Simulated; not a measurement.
# SnP (Fm-3m): phonons and vibrational spectra

How does SnP (Fm-3m) vibrate, and is this structure a minimum?

Method: DFT PBEsol, scalar-relativistic, plane waves, PAW; PAW set soft_1.

### 1. Starting point

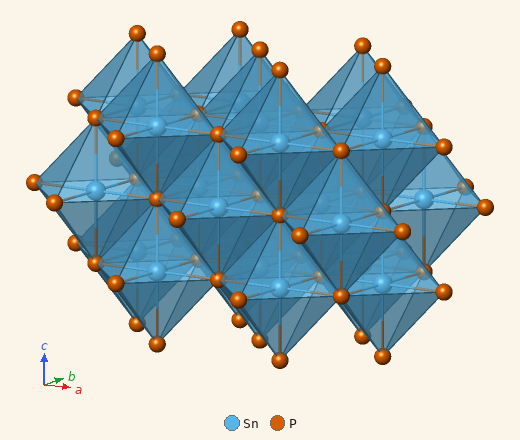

The cell as given, from a free direction (tin blue, phosphorus orange). 2×1×1 cells are drawn. This picture shows the conventional cell, with its axes. Some periodic images of atoms are drawn too.

### 2. Bringing the structure to rest

Harmonic phonons are second derivatives at a point where the forces vanish, and they are wanted at zero stress, so atoms and cell are relaxed first.

Input file input.yaml:

```yaml
crystal:
  lattice:
    - [0.0, 2.7793363473, 2.7793363473]
    - [2.7793363473, 0.0, 2.7793363473]
    - [2.7793363473, 2.7793363473, 0.0]
  atoms:
    - { symbol: Sn, position: [0.5, 0.5, 0.5] }
    - { symbol: P, position: [0.0, 0.0, 0.0] }
kpoints:
  mp_grid: { grid: [14, 14, 14] }
hamiltonian:
  xc: pbesol
  pseudopotentials: { kind: paw, paw: { folder: soft_1 }, xc_functional: pbe }
scf:
  occupations: { method: gaussian, width: 0.1 }
output:
  forces: true
  stress: true
  eigenvalues: true
  write_density: true
  write_potential: true
  elf: true
  volumetric_format: npy
relax:
  adjacent_minimum: "off"
  f_tol: 0.005
  max_steps: 80
  cell: { stress_tol: 0.05 }
```

The run is started by

```console
> dft run input.yaml --threads 4 --pin off --max-ram 10240MiB --backend cpu --events-out ev --progress --plain --runs-dir out
```

Numbers of over 12 decimals in the logs are rounded to 6 here.

The log of the run:

```text
Engine: dft, aarch64-unknown-linux-gnu
Pseudopotentials: kind: paw
Pseudopotential: Sn, paw, valence charge 14, recommended cutoff 420 eV (normal), soft_1/Sn.paw
Pseudopotential: P, paw, valence charge 5, recommended cutoff 420 eV (normal), soft_1/P.paw
Functional definition: PBEsol
  exchange = pbesol_x
  correlation = pbesol_c
Crystal: 2 atoms, lattice volume = 42.939 Å³
Basis set: ecut = 420 eV, 869 PW (Γ), exchange–correlation on 54×54×54 points (8 copies of the dense FFT grid, shifted against one another)
Bands: 14, of which v1, the nominal top of the filled ones, is band 10 counted from 1 (9 counted from 0)
Symmetry: 48 space group operations
Space group: Fm-3m (ITA 225), of the structure as read, at distance tolerance 3.5e-5 Å
k-points: 104 of 2744
Non-local potential: Sn, projectors of the file, l = 0: 2, l = 1: 2, l = 2: 2, l = 3: 1
Non-local potential: P, projectors of the file, l = 0: 2, l = 1: 2, l = 2: 1
PAW form: soft (Blöchl's): semilocal exchange-correlation on the pseudo side does not see the compensation charge
PAW frozen core: Sn, regenerated for the run's functional, and the local potential with it (the file was generated under x = pbe(κ = 0.804, μ = 0.219515), c = pbe(β = 0.066725))
PAW frozen core: P, regenerated for the run's functional, and the local potential with it (the file was generated under x = pbe(κ = 0.804, μ = 0.219515), c = pbe(β = 0.066725))
PAW one-centre angular grid: Sn, 590 points (default); XC on 64 Gauss nodes
PAW one-centre angular grid: P, 110 points (default); XC on 64 Gauss nodes
Initial density: superposition of atomic densities (chi_scale 0.1, normalization cell, long waves kept (reshape's long-wave potential 0.00 eV rms))
Initial wavefunctions: pseudopotential atomic-orbital guess
Functional: x = pbesol(κ = 0.804, μ = 0.123457), c = pbesol(β = 0.046)
SCF iter   1: F=—  HF=-6690.116944 eV  |F-HF|=—  |Δ(HF+E_count)|=         —  Δρ=2.30e-2  dr2=3.50e-1  ethr=3.10e-3  ⟨swp⟩=6.2  Hψ=9448  notcnv=0
preconditioner: auto → none  [insulator: Δε(μ)=0.101 eV  Ē_g=18.007 eV  σ=0.100 eV  W_gap=0.51  n_scr=14 (ndim 8)  ℏωp=24.7 eV  f_vac=0.000  D(μ)=0.41/eV (n_scr^D=0)  ε∞_Penn≈2.9]
SCF iter   2: F=—  HF=-6690.027644 eV  |F-HF|=—  |Δ(HF+E_count)|=   8.93e-2  Δρ=1.04e-2  dr2=3.60e-2  ethr=1.84e-3  ⟨swp⟩=3.2  Hψ=3220  notcnv=0  defer=35
SCF iter   3: F=—  HF=-6690.021750 eV  |F-HF|=—  |Δ(HF+E_count)|=   5.89e-3  Δρ=4.87e-3  dr2=6.62e-3  ethr=1.90e-4  ⟨swp⟩=2.3  Hψ=1826  notcnv=0  defer=35
SCF iter   4: F=—  HF=-6690.021522 eV  |F-HF|=—  |Δ(HF+E_count)|=   2.28e-4  Δρ=4.22e-4  dr2=5.51e-5  ethr=3.48e-5  ⟨swp⟩=1.0  Hψ=1427  notcnv=0  defer=35
SCF iter   5: F=—  HF=-6690.021525 eV  |F-HF|=—  |Δ(HF+E_count)|=   3.44e-6  Δρ=5.61e-5  dr2=8.63e-7  ethr=2.90e-7  ⟨swp⟩=2.1  Hψ=2429  notcnv=0  defer=35
SCF iter   6: F=-6690.021526 eV  HF=-6690.021526 eV  |F-HF|=1.39e-8  |Δ(HF+E_count)|=   4.45e-7  Δρ=1.23e-5  dr2=4.30e-8  ethr=5.26e-10  ⟨swp⟩=14.8  Hψ=12199  notcnv=0
SCF 1 converged in 6 iterations: F = -6690.021526 eV  dr2 = 4.30e-8
  greatest PAW one-centre occupation: 0.992 electrons in one spin orbital (limit 2), on the Sn atom at site 0 (counted from 0), in its partial waves of l = 2
relax step   1: F+E_penalty+E_count = -6690.02152562 eV  Δ(F+E_penalty+E_count) = +0.000e0 eV  max|allowed force component| = 2.570e-29 eV/Å  Δτ_max = 0.0000 Å  P = -1.966 GPa  Ω = 42.939 Å³  (6 SCF iters, dr2 threshold 1.00e-7 eV, accepted)
Crystal: 2 atoms, lattice volume = 40.988 Å³
Basis set: ecut = 420 eV, 821 PW (Γ), exchange–correlation on 54×54×54 points (8 copies of the dense FFT grid, shifted against one another)
Initial density: handed on by an earlier stage of this run
Initial wavefunctions: those handed on with the density
iter 1 solved again at ethr=1.02e-5 eV; its pass at ethr=3.10e-3 eV (dr2=1.94e-3 eV) is discarded
SCF iter   1: F=—  HF=-6690.023312 eV  |F-HF|=—  |Δ(HF+E_count)|=         —  Δρ=1.75e-3  dr2=2.01e-3  ethr=1.02e-5  ⟨swp⟩=2.0  Hψ=11134  notcnv=0
preconditioner: auto → none  [insulator: Δε(μ)=0.103 eV  Ē_g=18.535 eV  σ=0.100 eV  W_gap=0.53  n_scr=14 (ndim 8)  ℏωp=25.3 eV  f_vac=0.000  D(μ)=0.40/eV (n_scr^D=0)  ε∞_Penn≈2.9]
SCF iter   2: F=—  HF=-6690.022855 eV  |F-HF|=—  |Δ(HF+E_count)|=   4.57e-4  Δρ=6.69e-4  dr2=1.74e-4  ethr=1.02e-5  ⟨swp⟩=2.0  Hψ=1856  notcnv=0
SCF iter   3: F=—  HF=-6690.022858 eV  |F-HF|=—  |Δ(HF+E_count)|=   2.79e-6  Δρ=3.08e-4  dr2=3.37e-5  ethr=9.13e-7  ⟨swp⟩=2.3  Hψ=2120  notcnv=0
SCF iter   4: F=—  HF=-6690.022864 eV  |F-HF|=—  |Δ(HF+E_count)|=   6.18e-6  Δρ=3.31e-5  dr2=3.91e-7  ethr=1.77e-7  ⟨swp⟩=1.1  Hψ=1477  notcnv=0
SCF iter   5: F=-6690.022865 eV  HF=-6690.022865 eV  |F-HF|=3.15e-9  |Δ(HF+E_count)|=   1.83e-7  Δρ=4.44e-6  dr2=4.07e-9  ethr=1.05e-9  ⟨swp⟩=12.3  Hψ=11392  notcnv=0
SCF 2 converged in 5 iterations: F = -6690.022865 eV  dr2 = 4.07e-9
relax step   2: F+E_penalty+E_count = -6690.02286453 eV  Δ(F+E_penalty+E_count) = -1.339e-3 eV  max|allowed force component| = 5.588e-29 eV/Å  Δτ_max = 0.0000 Å  P = +1.935 GPa  Ω = 40.988 Å³  energy of the carried Pulay correction = +1.241e-4 eV  (5 SCF iters, dr2 threshold 2.00e-7 eV, accepted)
Crystal: 2 atoms, lattice volume = 41.933 Å³
iter 1 solved again at ethr=2.32e-6 eV; its pass at ethr=3.10e-3 eV (dr2=4.41e-4 eV) is discarded
SCF iter   1: F=—  HF=-6690.028264 eV  |F-HF|=—  |Δ(HF+E_count)|=         —  Δρ=8.79e-4  dr2=5.34e-4  ethr=2.32e-6  ⟨swp⟩=3.9  Hψ=11626  notcnv=0
preconditioner: auto → none  [insulator: Δε(μ)=0.158 eV  Ē_g=18.451 eV  σ=0.100 eV  W_gap=0.72  n_scr=14 (ndim 8)  ℏωp=25.0 eV  f_vac=0.000  D(μ)=0.38/eV (n_scr^D=0)  ε∞_Penn≈2.8]
SCF iter   2: F=—  HF=-6690.028162 eV  |F-HF|=—  |Δ(HF+E_count)|=   1.01e-4  Δρ=4.12e-4  dr2=1.06e-4  ethr=2.32e-6  ⟨swp⟩=1.0  Hψ=1466  notcnv=0
SCF iter   3: F=—  HF=-6690.028152 eV  |F-HF|=—  |Δ(HF+E_count)|=   1.05e-5  Δρ=3.14e-5  dr2=2.66e-7  ethr=5.60e-7  ⟨swp⟩=2.0  Hψ=1756  notcnv=0
iter 4 did not close the SCF: its close was put off for the readings that it lacked (scf_convergence_deferred on its scf_iter line)
SCF iter   4: F=-6690.028152 eV  HF=-6690.028152 eV  |F-HF|=6.78e-9  |Δ(HF+E_count)|=   3.70e-7  Δρ=4.12e-6  dr2=7.52e-9  ethr=1.40e-9  ⟨swp⟩=2.8  Hψ=2633  notcnv=0
iter 5 did not close the SCF: its close was put off for the readings that it lacked (scf_convergence_deferred on its scf_iter line)
SCF iter   5: F=-6690.028152 eV  HF=-6690.028152 eV  |F-HF|=3.23e-10  |Δ(HF+E_count)|=   3.29e-9  Δρ=1.14e-6  dr2=3.61e-10  ethr=3.96e-11  ⟨swp⟩=2.0  Hψ=2441  notcnv=0
SCF iter   6: F=-6690.028152 eV  HF=-6690.028152 eV  |F-HF|=1.82e-12  |Δ(HF+E_count)|=  1.15e-10  Δρ=2.01e-7  dr2=6.40e-12  ethr=1.90e-12  ⟨swp⟩=6.9  Hψ=8973  notcnv=0
SCF 3 converged in 6 iterations: F = -6690.028152 eV  dr2 = 6.40e-12
relax step   3: F+E_penalty+E_count = -6690.02815233 eV  Δ(F+E_penalty+E_count) = -5.288e-3 eV  max|allowed force component| = 1.387e-29 eV/Å  Δτ_max = 0.0000 Å  P = -0.081 GPa  Ω = 41.933 Å³  energy of the carried Pulay correction = +6.327e-5 eV  (6 SCF iters, dr2 threshold 2.00e-7 eV, accepted)
[...]
relax step   4: F+E_penalty+E_count = -6690.02816498 eV  Δ(F+E_penalty+E_count) = -1.265e-5 eV  max|allowed force component| = 5.243e-30 eV/Å  Δτ_max = 0.0000 Å  P = -0.003 GPa  Ω = 41.894 Å³  energy of the carried Pulay correction = +6.574e-5 eV  (6 SCF iters, accepted)
Initial wavefunctions: pseudopotential atomic-orbital guess (no wavefunctions were taken with the density)
iter 1 solved again at ethr=2.98e-7 eV; its pass at ethr=3.10e-3 eV (dr2=5.66e-5 eV) is discarded
SCF iter   1: F=—  HF=-6690.028099 eV  |F-HF|=—  |Δ(HF+E_count)|=         —  Δρ=1.32e-5  dr2=1.08e-8  ethr=2.98e-7  ⟨swp⟩=4.0  Hψ=14061  notcnv=0
eigensolver tolerance schedule: the retry pair's looser diagonalisation over-reported the residual by 5238.48 of it (diagonalisation noise at 1.02 of the residual, at the tolerance the schedule requests for it); recorded, not acted on — ethr = c·dr2/N_el stays at c = 1.0e-1
preconditioner: auto → none  [insulator: Δε(μ)=0.160 eV  Ē_g=18.448 eV  σ=0.100 eV  W_gap=0.72  n_scr=14 (ndim 8)  ℏωp=25.0 eV  f_vac=0.000  D(μ)=0.38/eV (n_scr^D=0)  ε∞_Penn≈2.8]
SCF iter   2: F=—  HF=-6690.028105 eV  |F-HF|=—  |Δ(HF+E_count)|=   6.23e-6  Δρ=6.56e-6  dr2=2.73e-9  ethr=5.69e-11  ⟨swp⟩=3.1  Hψ=2878  notcnv=0
SCF iter   3: F=—  HF=-6690.028105 eV  |F-HF|=—  |Δ(HF+E_count)|=   4.30e-9  Δρ=7.51e-7  dr2=7.76e-11  ethr=1.44e-11  ⟨swp⟩=2.1  Hψ=2413  notcnv=0
iter 4 did not close the SCF: its close was put off for the readings that it lacked (scf_convergence_deferred on its scf_iter line)
SCF iter   4: F=-6690.028105 eV  HF=-6690.028105 eV  |F-HF|=9.09e-13  |Δ(HF+E_count)|=  6.28e-11  Δρ=1.98e-7  dr2=7.40e-12  ethr=1.00e-12  ⟨swp⟩=1.1  Hψ=1473  notcnv=0
iter 5 did not close the SCF: its close was put off for the readings that it lacked (scf_convergence_deferred on its scf_iter line)
SCF iter   5: F=-6690.028105 eV  HF=-6690.028105 eV  |F-HF|=0.00e0  |Δ(HF+E_count)|=  3.64e-12  Δρ=5.89e-8  dr2=6.80e-13  ethr=1.00e-12  ⟨swp⟩=1.0  Hψ=1456  notcnv=0
iter 6 did not close the SCF: its close was put off for the readings that it lacked (scf_convergence_deferred on its scf_iter line)
SCF iter   6: F=-6690.028105 eV  HF=-6690.028105 eV  |F-HF|=9.09e-13  |Δ(HF+E_count)|=  1.82e-12  Δρ=1.56e-8  dr2=4.61e-14  ethr=1.00e-12  ⟨swp⟩=1.0  Hψ=1456  notcnv=0
iter 7 did not close the SCF: its close was put off for the readings that it lacked (scf_convergence_deferred on its scf_iter line)
SCF iter   7: F=-6690.028105 eV  HF=-6690.028105 eV  |F-HF|=1.82e-12  |Δ(HF+E_count)|=    0.00e0  Δρ=1.13e-9  dr2=2.90e-16  ethr=1.00e-12  ⟨swp⟩=1.0  Hψ=1456  notcnv=0
SCF iter   8: F=-6690.028105 eV  HF=-6690.028105 eV  |F-HF|=1.82e-12  |Δ(HF+E_count)|=  9.09e-13  Δρ=1.83e-10  dr2=1.60e-17  ethr=1.00e-12  ⟨swp⟩=4.4  Hψ=5746  notcnv=0
SCF 5 converged in 8 iterations: F = -6690.028105 eV  dr2 = 1.60e-17
relax step   5: F+E_penalty+E_count = -6690.02810480 eV  Δ(F+E_penalty+E_count) = +6.018e-5 eV  max|allowed force component| = 9.631e-30 eV/Å  Δτ_max = 0.0000 Å  P = -0.004 GPa  Ω = 41.894 Å³  stress off target by 4.43e-3 GPa  SCF on the basis re-selected at this cell (its energy is not comparable with the rows above)  (8 SCF iters)
basis re-selected at this cell: Δ(F+E_penalty+E_count) = +6.018e-5 eV, ΔP = -0.001 GPa vs the last step (what re-selecting the basis moved, of the pressure what is left beyond the Pulay correction that the steps carried, after the strain that the cell walked since its last selection, with what the two solves' SCF thresholds leave and, on support functions, any second-order correction that the steps lacked; it is no m [...]
SCF converged after 8 iterations
Free energy (F): -6690.028105 eV
Harris-Foulkes:  -6690.028105 eV  (|F-HF|=1.82e-12)
Internal energy: -6690.026205 eV  (E = F + TS)
E sigma→0 (E₀):  -6690.027155 eV
Entropy (-TS):   -0.001899 eV (-0.950 meV/atom)
Fermi energy:    10.597365 eV
--- Per-component energies (eV) ---
  E_band       = -63.263453
  E_kinetic    = 236.413100
  E_local      = -1089.029607  (includes V_loc(G=0)·N_el)
  E_nonlocal   = 179.720554
  E_hartree    = 541.477627
  E_xc         = -197.131390
  E_vxc        = -141.868200  (∫ρ·V_xc dr)
  E_paw        = -4839.344223  (= ΣΔE_a)
  E_vpaw       = -331.454845  (= ΣTr[D̂ρ^β])
  E_aug_tail   = 0.000292  (compensation charges beyond the density's cutoff)
  E_ewald      = -1522.463493
  E_core_change = 0.330936  (= ΣΔE_core)
  E_smearing   = -0.001899  (= −TS)
  E_closure    = -0.000000  (closes the sum)
  Σ components = -6690.028105   (vs F -6690.028105, Δ=0.00e0)
--- Forces (eV/Å), atoms counted from 1 ---
  atom   1  Sn     0.00000000     0.00000000     0.00000000
  atom   2  P     -0.00000000    -0.00000000    -0.00000000
  max |Σ_I F_I| component: 1.86e-29 eV/Å
--- Stress (GPa, compression-positive) ---
       -0.004430      -0.000000      -0.000000
       -0.000000      -0.004430      -0.000000
       -0.000000       0.000000      -0.004430
  P = ⅓ Tr σ = -0.0044 GPa (-0.044 kbar)
--- Band table (eV; the first three rows and the last of 104) ---
  k-point 0: bands = [... 6 lower, 8.9694, 9.2575, 9.2575, 9.2575, 16.2548, 16.2548, 16.2548, 16.6643]
  k-point 1: bands = [... 6 lower, 7.9380, 9.2623, 9.2623, 10.1570, 15.7174, 15.9333, 15.9333, 16.5518]
  k-point 2: bands = [... 6 lower, 6.7093, 9.2820, 9.2820, 10.9686, 14.9949, 14.9949, 15.0221, 16.8904]
  k-point 103: bands = [... 6 lower, 3.4500, 5.0683, 5.6255, 10.9740, 13.5340, 15.4982, 16.8907, 19.5951]
--- Relaxed structure (4 steps of the walk, 4 accepted, 1 SCFs on fresh bases) ---
  F+E_penalty+E_count = -6690.02810480 eV   max|allowed force component| = 9.631e-30 eV/Å   (the final SCF, on the basis selected at the relaxed cell)
  cell:  # Å, volume = 41.8944 Å³
    - [0, 2.756610, 2.756610]
    - [2.756610, 0, 2.756610]
    - [2.756610, 2.756610, 0]
  atoms:
    - { symbol: Sn, position: [0.5, 0.5, 0.5] }
    - { symbol: P, position: [0, 0, 0] }
```

Elapsed: 6 s, on 4 threads of Arm Neoverse V1, shared host; peak memory 0.37 GiB; 22 s of CPU time.

The steps of the relaxation:

| step | energy less that of the first step (eV) | largest force component (eV/Å) | pressure (GPa) | volume (Å³) |
| --- | --- | --- | --- | --- |
| 1 | 0.0000 | 0.0000 | -1.97 | 42.94 |
| 2 | -0.0013 | 0.0000 | 1.93 | 40.99 |
| 3 | -0.0066 | 0.0000 | -0.08 | 41.93 |
| 4 | -0.0066 | 0.0000 | 0.00 | 41.89 |
| 5* | -0.0066 | 0.0000 | 0.00 | 41.89 |

Relaxation steps marked * repeat the geometry before them on a plane-wave basis chosen anew for their cell, so energy and pressure can jump there.

Forces are held to the 48 operations that the run works with; a distortion that breaks them can't arise in this run.

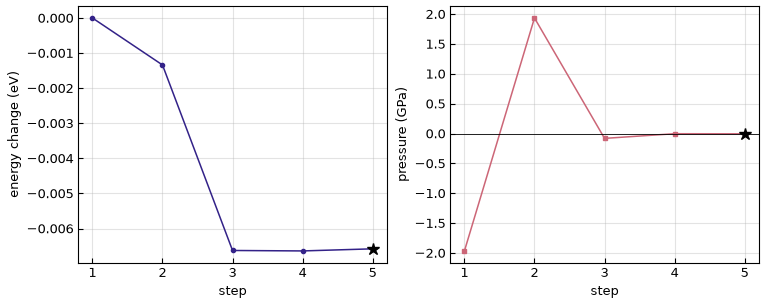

Energy and pressure along the relaxation. Stars mark steps on a basis chosen anew.

| conventional cell, symmetrised | before | after | change |
| --- | --- | --- | --- |
| a (Å) | 5.559 | 5.513 | -0.8 % |
| b (Å) | 5.559 | 5.513 | -0.8 % |
| c (Å) | 5.559 | 5.513 | -0.8 % |
| volume (Å³/atom) | 21.47 | 20.95 | -2.4 % |

Final coordinates:

```cif
data_structure
_symmetry_space_group_name_H-M 'P 1'
_symmetry_Int_Tables_number 1
_cell_length_a 3.8984
_cell_length_b 3.8984
_cell_length_c 3.8984
_cell_angle_alpha 60.000
_cell_angle_beta 60.000
_cell_angle_gamma 60.000
_cell_volume 41.89
loop_
_atom_site_label
_atom_site_type_symbol
_atom_site_fract_x
_atom_site_fract_y
_atom_site_fract_z
_atom_site_occupancy
Sn1 Sn 0.50000 0.50000 0.50000 1
P2 P 0.00000 0.00000 0.00000 1
```

Numbers from this step:

```
pressure          : -0.004430 GPa
volume per atom   : 20.95 Å³
gap on the k-mesh : 0 eV
```

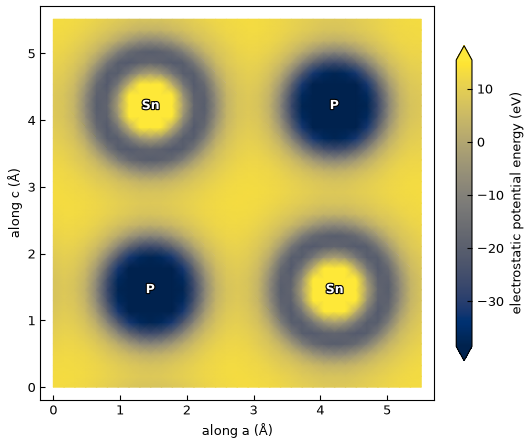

Electrostatic potential energy in the ac plane of the conventional cell at fractional y = 0.000, with atoms of Sn and P within 0.2 Å of it. With pseudopotentials it is smooth inside the atoms' cores, unlike the true potential. The map starts off the cell's origin, so that atoms lie inside it.

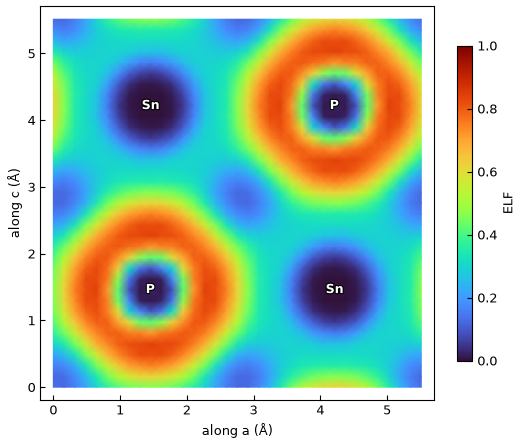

ELF in the ac plane of the conventional cell at fractional y = 0.000, with atoms of Sn and P within 0.2 Å of it. It is the smooth field of the valence electrons, not physical close to the nuclei. The map starts off the cell's origin, so that atoms lie inside it.

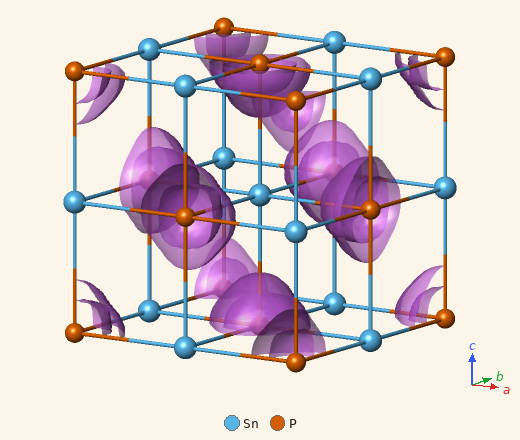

Surface of ELF = 0.76.

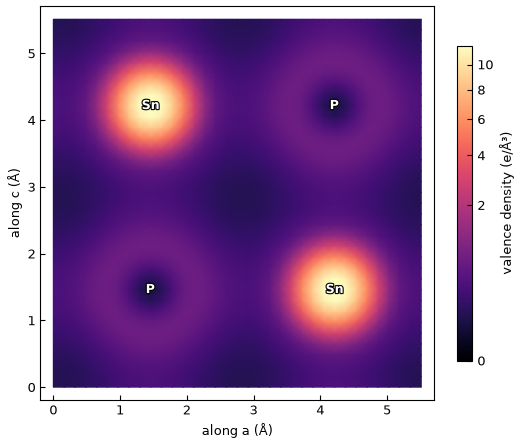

Valence density in the ac plane of the conventional cell at fractional y = 0.000, with atoms of Sn and P within 0.2 Å of it. It is the smooth field of the valence electrons, not physical close to the nuclei. The map starts off the cell's origin, so that atoms lie inside it. The colour scale is stretched toward low values.

In this step the volume went from 21.47 to 20.95 Å³/atom.

### 3. Relaxing to small forces for the phonons

Phonons need a cell at rest on their own settings, so the relaxation is repeated with tight tolerances on forces and stress on the k mesh and occupations of the first response run.

Input file input.yaml:

```yaml
crystal:
  lattice:
    - [0.0, 2.7566101466, 2.7566101466]
    - [2.7566101466, 0.0, 2.7566101466]
    - [2.7566101466, 2.7566101466, 0.0]
  atoms:
    - { symbol: Sn, position: [0.5, 0.5, 0.5] }
    - { symbol: P, position: [0.0, 0.0, 0.0] }
kpoints:
  mp_grid: { grid: [16, 16, 16] }
hamiltonian:
  xc: pbesol
  pseudopotentials: { kind: paw, paw: { folder: soft_1 }, xc_functional: pbe }
scf:
  occupations: { method: methfessel_paxton, width: 0.2 }
output:
  forces: true
  stress: true
  eigenvalues: true
relax:
  adjacent_minimum: "off"
  f_tol: 0.001
  max_steps: 60
  cell: { stress_tol: 0.01 }
```

The log of the run:

```text
[...]
Crystal: 2 atoms, lattice volume = 41.894 Å³
Basis set: ecut = 420 eV, 869 PW (Γ), exchange–correlation on 54×54×54 points (8 copies of the dense FFT grid, shifted against one another)
Bands: 14, of which v1, the nominal top of the filled ones, is band 10 counted from 1 (9 counted from 0)
Symmetry: 48 space group operations
[...]
k-points: 145 of 4096
[...]
k-point 144: bands = [... 6 lower, 3.3847, 5.3347, 5.3347, 11.4276, 13.0458, 16.1900, 16.1900, 19.9712]
--- Relaxed structure (1 steps of the walk, 1 accepted, 1 SCFs on fresh bases) ---
[...]
cell:  # Å, volume = 41.8944 Å³
    - [0.0, 2.7566101466, 2.7566101466]
    - [2.7566101466, 0.0, 2.7566101466]
    - [2.7566101466, 2.7566101466, 0.0]
  atoms:
    - { symbol: Sn, position: [0.5, 0.5, 0.5] }
    - { symbol: P, position: [0.0, 0.0, 0.0] }
[key lines of the parts left out:]
SCF converged after 6 iterations
Free energy (F): -6690.019518 eV
Fermi energy:    10.565008 eV
P = ⅓ Tr σ = -0.0023 GPa (-0.023 kbar)
```

The job ended after 3.3 s (4 threads; peak memory 0.39 GiB; 12 s of CPU time).

Little changed from the start: no atom moved by 0.005 Å and no cell edge by 0.1 %.

Numbers from this step:

```yaml
pressure: -0.002309 GPa
```

The forces vanish by symmetry and the pressure is -0.002 GPa, within the tolerances set. The cell now holds 20.95 Å³/atom.

(Continued in part 2 of 2.)

[Logs are printed without paths, hosts, clocks, repeated set-up lines and the standing remarks that a program may print on its own settings, such as how far it seeks lower states.]

[Hosts, paths, dates, database ids (printed as entryN), source tags and the programs' standing remarks are cut or masked in the printed files.]
